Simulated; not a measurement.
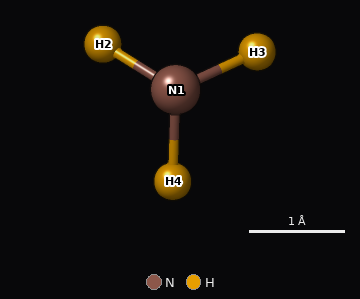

Fig. 1: The input geometry (ball-and-stick view, seen on its broad side; atoms are numbered from 1 in the order of the input).

Single-point calculation, with input and output: NH3

The run: single-point calculation of NH3. Method and program: RKS BLYP-D4/def2-TZVPPD.

The geometry comes from this level: PBE0-D4/def2-TZVP.

Input file:
```yaml
crystal:
  periodic: [false, false, false]
  atoms:
    - {symbol: N, position_ang: [0.036042, -0.138661, -1.872575]}
    - {symbol: H, position_ang: [0.746413, 0.461106, -1.471416]}
    - {symbol: H, position_ang: [-0.854388, 0.162079, -1.495764]}
    - {symbol: H, position_ang: [0.205475, -1.074015, -1.523697]}
basis:
  gaussian: {orbitals: "def2-TZVPPD.json"}
hamiltonian: {xc: {name: BLYP}, dispersion: d4}
```

Machine: 2 threads of Intel Xeon, 108 GiB of memory available, shared host.

Run as:
```bash
dft run in.yaml --threads 2 --pin off --events-out ev --progress --plain --max-ram 5222MiB
```

The program's output:
```
Functional definition: BLYP
  name "BLYP"
  cite "Becke, Phys. Rev. A 38, 3098 (1988) doi:10.1103/PhysRevA.38.3098"
  cite "Lee, Yang & Parr, Phys. Rev. B 37, 785 (1988) doi:10.1103/PhysRevB.37.785"
  parameter beta = 0.0042
  parameter a = 0.04918
  parameter b = 0.132
  parameter c = 0.2533
  parameter d = 0.349
  exchange = b88_x(beta = beta)
  correlation = lyp_c(a = a, b = b, c = c, d = d)
356 factors; their error is unknown
mean field evaluation 1: about -1530.1546 eV, gradient 7.0e1 eV
mean field evaluation 2: about -1497.4171 eV, gradient 1.2e2 eV
mean field evaluation 4: about -1539.1623 eV, gradient 2.2e0 eV
mean field evaluation 8: about -1539.1654 eV, gradient 2.8e-2 eV
mean field -1539.16535313 eV, -56.5632834438 hartree, gradient 2.7e-5 eV, S^2 0.000000; 0 other end points of the search recorded, 0 dependent functions left out
reference -1539.16558271 eV, -56.5632918807 hartree; 5, 5 occupied and 83, 83 virtual orbitals, 356 factors
Total energy: -1539.19303220 eV, -56.5643006307 hartree
```

Results in brief:

- outcome: converged
- total energy: −1539.1930 eV
- mean-field energy: −1539.1656 eV
- dispersion energy: −0.0274 eV
- SCF solution under orbital rotations: stable
- peak memory: 0.35 GiB

Cost: the BLYP-D4/def2-TZVPPD run behind this (4 atoms in its input) took 0.25 s of wall time on 2 threads of Intel Xeon 6975P-C. The machine was shared with other jobs. The program was a development build.
